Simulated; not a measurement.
# Mg interstitial in Li₆MgBr₈: how the atoms around it move

A Mg interstitial in Li₆MgBr₈, a crystal with space group Fm3̄m: neutral, in a supercell of 61 atoms. The atoms were relaxed with PBEsol.

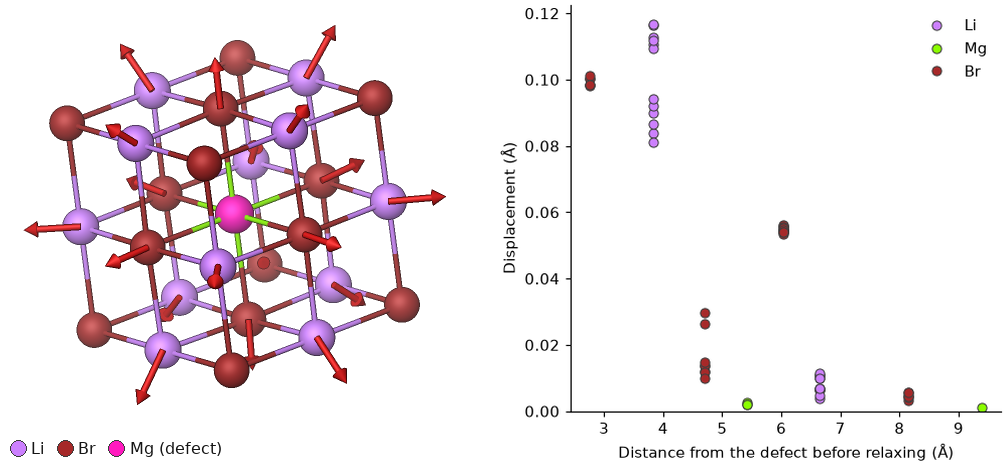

Left: the surroundings of the defect before relaxing, with arrows 13 times as long as the displacements. Right: how far each other atom moves.

The nearest neighbours of the Mg atom are six Br. Their distance from it grows from 2.77 to 2.86 Å on average. The largest displacement of another atom is 0.12 Å; beyond 5.4 Å, half the shortest distance between a defect and its periodic image, no atom moves by more than 0.06 Å.

Run time: 68 s on 4 threads of Arm Neoverse V1, shared host (relaxation of atoms, PBEsol, Li24Mg5Br32, 61 atoms, k-mesh 1×1×1, cutoff 420 eV).
